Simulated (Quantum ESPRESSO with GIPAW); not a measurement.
# Reading a static ³¹P powder pattern: Li₃P

Li₃P in the hexagonal space group P6₃/mmc. Shieldings were computed by the GIPAW method with PBEsol in Quantum ESPRESSO, after the atoms had been relaxed in the given cell. The plot shows what the P site would give in a powder that doesn't spin, from the shielding tensor alone; couplings to other nuclei are left out, and 6.0 ppm of broadening is added. No reference line is used, so all values count from the isotropic shift.

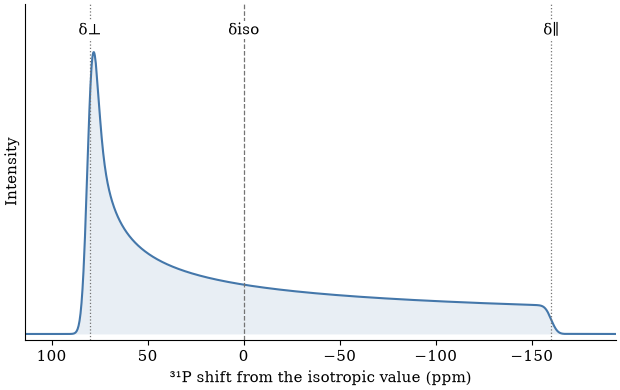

Each P atom has 11 Li at 2.46 to 2.77 Å. Two of the three principal shifts coincide, so the pattern has one high edge at δ⊥ = 80.0 ppm, where the field lies across the unique axis, and runs out at δ∥ = −160.1 ppm, where it lies along it. Far more crystallites have the axis across the field than along it, which is why the edge at δ⊥ is the high one. The span is 240.1 ppm. Fast spinning at the magic angle would gather all this into one line at zero, the mean of the three.

Measured cost of this study's runs, whether or not they are used above (PBEsol, Li3P, 8 atoms, k-mesh 12×12×6, cutoff 55 Ry), all on 4 MPI ranks of Arm Neoverse V2, shared host:

| program | run | wall time |
| --- | --- | --- |
| Quantum ESPRESSO's pw.x | SCF | 61 s |
| Quantum ESPRESSO's gipaw.x | NMR shieldings | 17 min |

Each time is that of one step. Some steps read the files of earlier runs, which need not all be listed here.

[This study's Quantum ESPRESSO runs used a patched development version (8.0dev).]
